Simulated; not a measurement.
# The antisite Zn_C in CaZnC2O6 (R-3) at charge −1

Aim: the structure, spin and electronic states of Zn_C in CaZnC2O6 (R-3) with charge −1. The model is a cell of 80 host atoms with 1 C taken out and 1 Zn put in.

Main program and level: unnamed code; plane-wave PAW DFT, PBEsol; relaxation and single points of a defect supercell at fixed charge in a uniform background.

**1. Set-up**

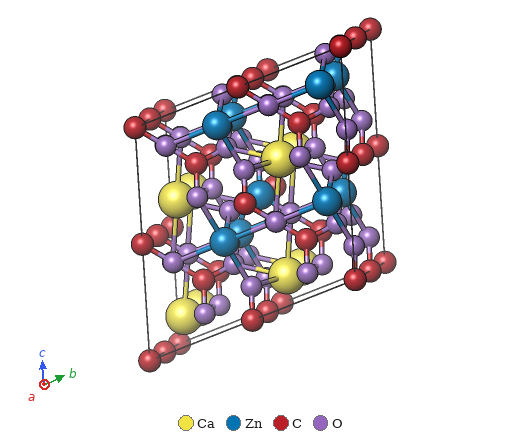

The cell as given, slightly off an axis (calcium yellow, zinc blue, carbon red, oxygen purple). Bonds to atoms that aren't drawn are left out. Some periodic images of atoms are drawn too.

The cell holds 80 atoms: 8 Ca, 9 Zn, 15 C and 48 O. Its edges and angles: a = 11.991 Å, b = 11.991 Å, c = 11.991 Å, α = 47.3°, β = 47.3°, γ = 47.3°. It derives from CaZnC2O6 (space group R-3). Nearest the centre at fractional (0.379, 0.379, 0.879): Zn13 at 0.00 Å, O57 at 1.29 Å, O35 at 1.29 Å, O6 at 1.29 Å, Zn32 at 3.03 Å, Zn52 at 3.03 Å, Zn2 at 3.03 Å, O58 at 3.07 Å. The cell carries charge −1.

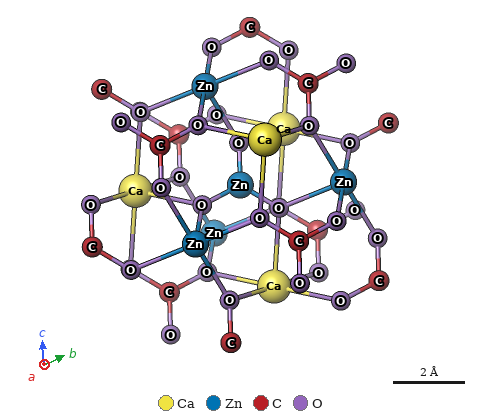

The atoms within 5 Å of the centre.

The host's dielectric constants go in as inputs: (3.38, 3.38, 2.61) for the electrons alone, (10.54, 10.54, 8.61) with the ions, from a response run on this crystal (DFPT, PBEsol) at that run's own cell.

The cell's shortest repeat is 9.6 Å.

Spin is on, and the cell's moment is fixed at 1 μB.

**2. Relaxation, PBEsol**

Each atom starts 0.05 Å or so off its site in a random direction: a symmetric start keeps its symmetry, and would miss off-centre moves and Jahn–Teller distortions. Forces are taken at one point at (¼, ¼, ¼). The cell holds 1 electron more than the neutral one, with a uniform background that keeps it neutral on the whole. The electron count is odd, so at least one spin is unpaired; this run locks the moment at 1 μB.

qm1_M1.relax/input.yaml

```yaml
crystal:
  lattice:
    - [4.80970327, 2.77688344, 10.62710257]
    - [-4.80970327, 2.77688344, 10.62710257]
    - [0.0, -5.55376699, 10.62710255]
  atoms:
    - { symbol: Ca, position: [0.0, 0.0, 0.0] }
    - { symbol: Zn, position: [0.25, 0.25, 0.25] }
    - { symbol: C, position: [0.37886208, 0.37886208, 0.37886208] }
    - { symbol: C, position: [0.12113792, 0.12113792, 0.12113792] }
    - { symbol: O, position: [0.36525568, 0.01819241, 0.25096024] }
    - { symbol: O, position: [0.25096024, 0.36525568, 0.01819241] }
    - { symbol: O, position: [0.01819241, 0.25096024, 0.36525568] }
    - { symbol: O, position: [0.13474432, 0.48180759, 0.24903976] }
    - { symbol: O, position: [0.24903976, 0.13474432, 0.48180759] }
    - { symbol: O, position: [0.48180759, 0.24903976, 0.13474432] }
    - { symbol: Ca, position: [0.0, 0.0, 0.5] }
    - { symbol: Zn, position: [0.25, 0.25, 0.75] }
    - { symbol: Zn, position: [0.37886208, 0.37886208, 0.87886208] }
    - { symbol: C, position: [0.12113792, 0.12113792, 0.62113792] }
    - { symbol: O, position: [0.36525568, 0.01819241, 0.75096024] }
    - { symbol: O, position: [0.25096024, 0.36525568, 0.51819241] }
    - { symbol: O, position: [0.01819241, 0.25096024, 0.86525568] }
    - { symbol: O, position: [0.13474432, 0.48180759, 0.74903976] }
    - { symbol: O, position: [0.24903976, 0.13474432, 0.98180759] }
    - { symbol: O, position: [0.48180759, 0.24903976, 0.63474432] }
    - { symbol: Ca, position: [0.0, 0.5, 0.0] }
    - { symbol: Zn, position: [0.25, 0.75, 0.25] }
    - { symbol: C, position: [0.37886208, 0.87886208, 0.37886208] }
    - { symbol: C, position: [0.12113792, 0.62113792, 0.12113792] }
    - { symbol: O, position: [0.36525568, 0.51819241, 0.25096024] }
    - { symbol: O, position: [0.25096024, 0.86525568, 0.01819241] }
    - { symbol: O, position: [0.01819241, 0.75096024, 0.36525568] }
    - { symbol: O, position: [0.13474432, 0.98180759, 0.24903976] }
    - { symbol: O, position: [0.24903976, 0.63474432, 0.48180759] }
    - { symbol: O, position: [0.48180759, 0.74903976, 0.13474432] }
    - { symbol: Ca, position: [0.0, 0.5, 0.5] }
    - { symbol: Zn, position: [0.25, 0.75, 0.75] }
    - { symbol: C, position: [0.37886208, 0.87886208, 0.87886208] }
    - { symbol: C, position: [0.12113792, 0.62113792, 0.62113792] }
    - { symbol: O, position: [0.36525568, 0.51819241, 0.75096024] }
    - { symbol: O, position: [0.25096024, 0.86525568, 0.51819241] }
    - { symbol: O, position: [0.01819241, 0.75096024, 0.86525568] }
    - { symbol: O, position: [0.13474432, 0.98180759, 0.74903976] }
    - { symbol: O, position: [0.24903976, 0.63474432, 0.98180759] }
    - { symbol: O, position: [0.48180759, 0.74903976, 0.63474432] }
    - { symbol: Ca, position: [0.5, 0.0, 0.0] }
    - { symbol: Zn, position: [0.75, 0.25, 0.25] }
    - { symbol: C, position: [0.87886208, 0.37886208, 0.37886208] }
    - { symbol: C, position: [0.62113792, 0.12113792, 0.12113792] }
    - { symbol: O, position: [0.86525568, 0.01819241, 0.25096024] }
    - { symbol: O, position: [0.75096024, 0.36525568, 0.01819241] }
    - { symbol: O, position: [0.51819241, 0.25096024, 0.36525568] }
    - { symbol: O, position: [0.63474432, 0.48180759, 0.24903976] }
    - { symbol: O, position: [0.74903976, 0.13474432, 0.48180759] }
    - { symbol: O, position: [0.98180759, 0.24903976, 0.13474432] }
    - { symbol: Ca, position: [0.5, 0.0, 0.5] }
    - { symbol: Zn, position: [0.75, 0.25, 0.75] }
    - { symbol: C, position: [0.87886208, 0.37886208, 0.87886208] }
    - { symbol: C, position: [0.62113792, 0.12113792, 0.62113792] }
    - { symbol: O, position: [0.86525568, 0.01819241, 0.75096024] }
    - { symbol: O, position: [0.75096024, 0.36525568, 0.51819241] }
    - { symbol: O, position: [0.51819241, 0.25096024, 0.86525568] }
    - { symbol: O, position: [0.63474432, 0.48180759, 0.74903976] }
    - { symbol: O, position: [0.74903976, 0.13474432, 0.98180759] }
    - { symbol: O, position: [0.98180759, 0.24903976, 0.63474432] }
    - { symbol: Ca, position: [0.5, 0.5, 0.0] }
    - { symbol: Zn, position: [0.75, 0.75, 0.25] }
    - { symbol: C, position: [0.87886208, 0.87886208, 0.37886208] }
    - { symbol: C, position: [0.62113792, 0.62113792, 0.12113792] }
    - { symbol: O, position: [0.86525568, 0.51819241, 0.25096024] }
    - { symbol: O, position: [0.75096024, 0.86525568, 0.01819241] }
    - { symbol: O, position: [0.51819241, 0.75096024, 0.36525568] }
    - { symbol: O, position: [0.63474432, 0.98180759, 0.24903976] }
    - { symbol: O, position: [0.74903976, 0.63474432, 0.48180759] }
    - { symbol: O, position: [0.98180759, 0.74903976, 0.13474432] }
    - { symbol: Ca, position: [0.5, 0.5, 0.5] }
    - { symbol: Zn, position: [0.75, 0.75, 0.75] }
    - { symbol: C, position: [0.87886208, 0.87886208, 0.87886208] }
    - { symbol: C, position: [0.62113792, 0.62113792, 0.62113792] }
    - { symbol: O, position: [0.86525568, 0.51819241, 0.75096024] }
    - { symbol: O, position: [0.75096024, 0.86525568, 0.51819241] }
    - { symbol: O, position: [0.51819241, 0.75096024, 0.86525568] }
    - { symbol: O, position: [0.63474432, 0.98180759, 0.74903976] }
    - { symbol: O, position: [0.74903976, 0.63474432, 0.98180759] }
    - { symbol: O, position: [0.98180759, 0.74903976, 0.63474432] }
  host:
    repeats: [2, 2, 2]
    atoms:
      - { symbol: Ca, position: [0.0, 0.0, 0.0] }
      - { symbol: Zn, position: [0.5, 0.5, 0.5] }
      # ... 8 more atoms of the perfect host
total_charge: -1
basis:
  ecutwfc: 420
  xc_grid: 2
hamiltonian:
  xc: pbesol
kpoints:
  mp_grid: { grid: [1, 1, 1], shift: [0.25, 0.25, 0.25] }
magnetization:
  spin_polarized: true
  initial_magnetization: 1
  spin_locking: { lock_magnetization: hard }
scf:
  occupations: { method: fixed }
  max_iter: 80
output:
  forces: true
  charged_corrections:
    epsilon: [3.38, 3.38, 2.61]
    static_epsilon: [10.54, 10.54, 8.61]
    defect_position: [0.378862, 0.378862, 0.878862]
relax:
  f_tol: 0.02
  max_steps: 80
  random_displacement: { amplitude: 0.05, seed: 1939 }
checkpoint:
  write: "../qm1_M1.relax.run"
  compress: false
  write_wavefunctions: true
  write_every: 100000
```

Started as:

```console
dft run input.yaml --threads 4 --pin off --max-ram 7536MiB --backend cpu --events-out ev --progress --plain --runs-dir out
```

Numbers of over 12 decimals in the logs are rounded to 6 here.

What it wrote:

```text
[... repeated set-up lines and file paths are left out, and long positions are rounded to six places ...]
Engine: dft, x86_64-unknown-linux-gnu
Pseudopotentials: kind: paw
Pseudopotential: Ca, paw, valence charge 10, recommended cutoff 420 eV (normal), Ca.paw
Pseudopotential: Zn, paw, valence charge 12, recommended cutoff 420 eV (normal), Zn.paw
Pseudopotential: C, paw, valence charge 4, recommended cutoff 420 eV (normal), C.paw
Pseudopotential: O, paw, valence charge 6, recommended cutoff 420 eV (normal), O.paw
Functional definition: PBEsol
  exchange = pbesol_x
  correlation = pbesol_c
Crystal: 80 atoms, lattice volume = 851.613 Å³
Basis set: ecut = 420 eV, 16631 PW (Γ), exchange–correlation on 162×162×162 points (8 copies of the dense FFT grid, shifted against one another)
Bands: 349, of which v1, the nominal top of the filled ones, is band 269 counted from 1 (268 counted from 0)
Symmetry: 1 space group operations
k-points: 1
Non-local potential: Ca, projectors of the file, l = 0: 3, l = 1: 2, l = 2: 2
Non-local potential: Zn, projectors of the file, l = 0: 2, l = 1: 2, l = 2: 3, l = 3: 1
Non-local potential: C, projectors of the file, l = 0: 2, l = 1: 2, l = 2: 1
Non-local potential: O, projectors of the file, l = 0: 2, l = 1: 2, l = 2: 1
PAW form: soft (Blöchl's): semilocal exchange-correlation on the pseudo side does not see the compensation charge
PAW frozen core: Ca, regenerated for the run's functional, and the local potential with it (the file was generated under x = pbe(κ = 0.804, μ = 0.219515), c = pbe(β = 0.066725))
PAW frozen core: Zn, regenerated for the run's functional, and the local potential with it (the file was generated under x = pbe(κ = 0.804, μ = 0.219515), c = pbe(β = 0.066725))
PAW frozen core: C, regenerated for the run's functional, and the local potential with it (the file was generated under x = pbe(κ = 0.804, μ = 0.219515), c = pbe(β = 0.066725))
PAW frozen core: O, regenerated for the run's functional, and the local potential with it (the file was generated under x = pbe(κ = 0.804, μ = 0.219515), c = pbe(β = 0.066725))
PAW one-centre angular grid: Ca, 110 points (default); XC on 64 Gauss nodes
PAW one-centre angular grid: Zn, 590 points (default); XC on 64 Gauss nodes
PAW one-centre angular grid: C, 110 points (default); XC on 64 Gauss nodes
PAW one-centre angular grid: O, 110 points (default); XC on 64 Gauss nodes
Initial density: superposition of atomic densities (chi_scale 0.1, normalization cell, long waves kept (reshape's long-wave potential 0.45 eV rms))
Starting moments: Σ|m| = 1 μB on 80 of 80 sites
Initial wavefunctions: pseudopotential atomic-orbital guess
Functional: x = pbesol(κ = 0.804, μ = 0.123457), c = pbesol(β = 0.046)
SCF iter   1: F=—  HF=-74537.033515 eV  |F-HF|=—  |Δ(HF+E_count)|=         —  Δρ=6.31e-2 (↑6.21e-2 ↓6.31e-2)  dr2=1.70e2  dr2_m=2.19e-1  M=1.000 μB ∫|m|=1.041 μB  β_m=0.30  ethr=3.10e-3  ⟨swp⟩=13.0  Hψ=2352  notcnv=0  defer=152
preconditioner: auto → Resta (q_TF=auto, 2.526 Å⁻¹)  ε∞=4.1  [insulator: Δε(μ)=0.032 eV  Ē_g=16.613 eV  n_scr=218 (ndim 8)  ℏωp=29.0 eV  f_vac=0.000  ε∞_Penn≈4.1]
spin=Collinear: Resta preconditioning applied to the charge; magnetization (m = ρ↑ − ρ↓) channel mixes plain (no charge-response kernel on spin).
SCF iter   2: F=—  HF=-74503.614869 eV  |F-HF|=—  |Δ(HF+E_count)|=    3.34e1  Δρ=3.76e-2 (↑3.56e-2 ↓3.76e-2)  dr2=5.17e1  dr2_m=4.47e-1  M=1.000 μB ∫|m|=1.093 μB  β_m=0.43  ethr=3.10e-3  ⟨swp⟩=5.0  Hψ=1285  notcnv=0  defer=154
SCF iter   3: F=—  HF=-74489.601840 eV  |F-HF|=—  |Δ(HF+E_count)|=    1.40e1  Δρ=1.71e-2 (↑1.71e-2 ↓1.62e-2)  dr2=1.10e1  dr2_m=4.90e-2  M=1.000 μB ∫|m|=1.052 μB  β_m=0.45  ethr=3.10e-3  ⟨swp⟩=4.0  Hψ=1286  notcnv=0  defer=156
SCF iter   4: F=—  HF=-74486.354265 eV  |F-HF|=—  |Δ(HF+E_count)|=    3.25e0  Δρ=6.97e-3 (↑6.74e-3 ↓6.97e-3)  dr2=1.93e0  dr2_m=3.22e-3  M=1.000 μB ∫|m|=1.092 μB  β_m=0.53  ethr=2.04e-3  ⟨swp⟩=4.0  Hψ=1182  notcnv=0  defer=156
SCF iter   5: F=—  HF=-74485.954695 eV  |F-HF|=—  |Δ(HF+E_count)|=   4.00e-1  Δρ=3.59e-3 (↑3.18e-3 ↓3.59e-3)  dr2=3.89e-1  dr2_m=3.14e-3  M=1.000 μB ∫|m|=1.073 μB  β_m=0.61  ethr=3.60e-4  ⟨swp⟩=3.0  Hψ=1108  notcnv=0  defer=157
SCF iter   6: F=—  HF=-74486.014916 eV  |F-HF|=—  |Δ(HF+E_count)|=   6.02e-2  Δρ=1.41e-2 (↑2.17e-3 ↓1.41e-2)  dr2=4.11e0  dr2_m=2.96e-1  M=1.000 μB ∫|m|=2.634 μB  β_m=0.53  ethr=7.24e-5  ⟨swp⟩=4.0  Hψ=1084  notcnv=0  defer=157  recentre
SCF iter   7: F=—  HF=-74485.965292 eV  |F-HF|=—  |Δ(HF+E_count)|=   4.96e-2  Δρ=2.51e-3 (↑1.39e-3 ↓2.51e-3)  dr2=2.01e-1  dr2_m=5.07e-3  M=1.000 μB ∫|m|=1.093 μB  β_m=0.55  ethr=7.24e-5  ⟨swp⟩=3.5  Hψ=1110  notcnv=0  defer=155
SCF iter   8: F=—  HF=-74485.963615 eV  |F-HF|=—  |Δ(HF+E_count)|=   1.68e-3  Δρ=2.27e-3 (↑5.05e-4 ↓2.27e-3)  dr2=1.15e-1  dr2_m=7.28e-3  M=1.000 μB ∫|m|=1.112 μB  β_m=0.59  ethr=3.74e-5  ⟨swp⟩=2.5  Hψ=929  notcnv=0  defer=157
SCF iter   9: F=—  HF=-74485.958732 eV  |F-HF|=—  |Δ(HF+E_count)|=   4.88e-3  Δρ=1.74e-3 (↑2.63e-4 ↓1.74e-3)  dr2=7.03e-2  dr2_m=4.79e-3  M=1.000 μB ∫|m|=1.125 μB  β_m=0.75  ethr=2.15e-5  ⟨swp⟩=3.0  Hψ=556  notcnv=0  defer=157
[...]
relax step   8: F+E_penalty+E_count = -74517.39559759 eV  Δ(F+E_penalty+E_count) = -1.510e-2 eV  max|allowed force component| = 1.241e-1 eV/Å  Δτ_max = 0.0995 Å  (12 SCF iters, accepted)
relax step   9: F+E_penalty+E_count = -74517.38983993 eV  Δ(F+E_penalty+E_count) = +5.758e-3 eV  max|allowed force component| = 1.472e-1 eV/Å  Δτ_max = 0.1000 Å  (10 SCF iters, dr2 threshold 1.32e-6 eV, rejected (line search))
relax step  10: F+E_penalty+E_count = -74517.40641767 eV  Δ(F+E_penalty+E_count) = -1.082e-2 eV  max|allowed force component| = 3.799e-2 eV/Å  Δτ_max = 0.0500 Å  (11 SCF iters, accepted)
relax step  11: F+E_penalty+E_count = -74517.40685293 eV  Δ(F+E_penalty+E_count) = -4.353e-4 eV  max|allowed force component| = 7.575e-2 eV/Å  Δτ_max = 0.0500 Å  (10 SCF iters, accepted)
relax step  12: F+E_penalty+E_count = -74517.40775170 eV  Δ(F+E_penalty+E_count) = -8.988e-4 eV  max|allowed force component| = 2.128e-2 eV/Å  Δτ_max = 0.0139 Å  (7 SCF iters, dr2 threshold 5.38e-7 eV, accepted)
relax step  13: F+E_penalty+E_count = -74517.40784515 eV  Δ(F+E_penalty+E_count) = -9.345e-5 eV  max|allowed force component| = 3.383e-2 eV/Å  Δτ_max = 0.0029 Å  (7 SCF iters, accepted)
[...]
relax step  14: F+E_penalty+E_count = -74517.40800097 eV  Δ(F+E_penalty+E_count) = -1.558e-4 eV  max|allowed force component| = 9.999e-3 eV/Å  Δτ_max = 0.0052 Å  (8 SCF iters, accepted)
NSCF: frozen V_eff on 1 k-points
the band table was solved once a step of the walk had ended and its energy, with any forces and stress, was formed, with the checks that follow a solve (2987 applications of the Hamiltonian). They found nothing against the state; [...]
SCF converged after 8 iterations
Stability checked in part: among states of this total moment the steps that led to this state did not find it unstable. No probe was made; neither looks for a lower state of another moment (fixed_total_moment; see scf.lower_state_search)
Magnetization: 1.0000 μB (269.0000 up, 268.0000 down)
Absolute magnetization: 1.1233 μB (∫|ρ↑−ρ↓|, with the PAW one-centre terms)
Spin contamination: 0.0026 ħ² per cell (⟨S²⟩ above its minimum at these occupations)
Per-site moments (μB) at R_I (Å): [(2.0517250538621642e-5, 0.949644), (0.00435111, 0.788925), (2.9440191838065633e-6, 0.530883), [... 77 left out ...]
Free energy (F): -74517.408001 eV
Harris-Foulkes:  -74517.408001 eV  (|F-HF|=3.46e-9)
Internal energy: -74517.408001 eV  (E = F + TS)
E sigma→0 (E₀):  -74517.408001 eV
Fermi energy:    6.314839 (↑ 6.171482, ↓ 6.314839) eV
--- Per-component energies (eV) ---
  E_band       = -1819.212844
  E_kinetic    = 13206.917378
  E_local      = -41395.535401  (includes V_loc(G=0)·N_el)
  E_nonlocal   = 8858.896679
  E_hartree    = 15355.217138
  E_xc         = -6497.745059
  E_vxc        = -7183.539330  (∫ρ·V_xc dr)
  E_paw        = -31632.371756  (= ΣΔE_a)
  E_vpaw       = -6016.501876  (= ΣTr[D̂ρ^β])
  E_aug_tail   = 0.115547  (compensation charges beyond the density's cutoff)
  E_ewald      = -32423.039402
  E_core_change = 10.136876  (= ΣΔE_core)
  E_smearing   = -0.000000  (= −TS)
  E_closure    = 0.000000  (closes the sum)
  E_deformation_potential = -14.298201  (in the stress; not in F)
  Σ components = -74517.408001   (vs F -74517.408001, Δ=0.00e0)
--- Forces (eV/Å), atoms counted from 1 ---
  atom   1  Ca    -0.00055344     0.00002927    -0.00092010
  atom   2  Zn    -0.00082466     0.00107717    -0.00144668
  [... 3 atoms left out ...]
  atom   6  O      0.00654512    -0.00089153     0.00201329
  [... 3 atoms left out ...]
  atom  10  O     -0.00341323    -0.00340696     0.00147084
  [... 2 atoms left out ...]
  atom  13  Zn    -0.00878238     0.00648068    -0.00371832
  [... 18 atoms left out ...]
  atom  32  Zn    -0.00016553    -0.00233812    -0.00122060
  [... 2 atoms left out ...]
  atom  35  O      0.00505141    -0.00208471     0.00017938
  [... 3 atoms left out ...]
  atom  39  O      0.00076118     0.00099457    -0.00088319
  [... 12 atoms left out ...]
  atom  52  Zn    -0.00056357     0.00448070    -0.00179541
  [... 4 atoms left out ...]
  atom  57  O     -0.00134172    -0.00089977     0.00114245
  atom  58  O      0.00105589    -0.00117817     0.00114996
  [... 22 atoms left out ...]
  max |Σ_I F_I| component: 5.77e-5 eV/Å
--- Charged-cell corrections in eV (Makov–Payne, q = -1.000 e, ε = [10.540, 10.540, 8.610]) ---
  F (periodic)     = -74517.408001  (uncorrected; the corrections below are reported, never added to it)
  E_corr1          = +0.214984  (monopole, q²α_M/2ε̄L, of the cell on which ε is isotropic)
  F Makov-Payne    = -74517.193017  (F + E_corr1; no measured alignment; for a localised charge, not one spread in a band: unchecked)
  no potential alignment in this run, which stands beside a crystal: run the host's input off dft write-host-input, and read the two finished runs by dft place-levels (neither reads a slab, a wire or a sheet, whose cell leaves a vacuum)
--- Band table (eV) ---
  k-point 0 ↑: bands = ["-32.2998", "-32.2951", "-32.2723", "-32.2559", [... 341 left out ...] "15.7399", "15.9926", "16.0192", "16.0542"]
  k-point 0 ↓: bands = ["-32.2997", "-32.2950", "-32.2723", "-32.2560", [... 341 left out ...] "15.7465", "15.9988", "16.0273", "16.0626"]
--- Relaxed structure (14 steps of the walk, 12 accepted, 0 SCFs on fresh bases) ---
  F+E_penalty+E_count = -74517.40800097 eV   max|allowed force component| = 9.999e-3 eV/Å
  atoms:
    - { symbol: Ca, position: [0.000700, -0.000437, -0.001301] }
    - { symbol: Zn, position: [0.236972, 0.250255, 0.259171] }
    [... 3 atoms left out ...]
    - { symbol: O, position: [0.202149, 0.340153, 0.074212] }
    [... 3 atoms left out ...]
    - { symbol: O, position: [0.482540, 0.248265, 0.138249] }
    [... 2 atoms left out ...]
    - { symbol: Zn, position: [0.368902, 0.391788, 0.886356] }
    [... 18 atoms left out ...]
    - { symbol: Zn, position: [0.256444, 0.759597, 0.734237] }
    [... 2 atoms left out ...]
    - { symbol: O, position: [0.375778, 0.568785, 0.695484] }
    [... 3 atoms left out ...]
    - { symbol: O, position: [0.252571, 0.627850, 0.982078] }
    [... 12 atoms left out ...]
    - { symbol: Zn, position: [0.752002, 0.241367, 0.753838] }
    [... 4 atoms left out ...]
    - { symbol: O, position: [0.560798, 0.211211, 0.855462] }
    - { symbol: O, position: [0.640643, 0.485860, 0.747097] }
    [... 22 atoms left out ...]
```

Wall time 4 min (4 threads of INTEL XEON PLATINUM 8581C at 2.30GHz (Emerald Rapids), shared host); peak memory 3.6 GiB; 15 min of CPU time.

[end of part 1 of 2]

[Logs are printed without paths, hosts, clocks, repeated set-up lines and the standing remarks that a program may print on its own settings, such as how far it seeks lower states.]

[Hosts, paths, dates, database ids (printed as entryN), source tags and the programs' standing remarks are cut or masked in the printed files.]

[A defect's name tells the site on which it was built; relaxed atoms can leave that site.]

[For some hosts the program warned that the k-mesh of the response run may be too coarse for force constants and the static dielectric constant; such warnings are not shown here.]
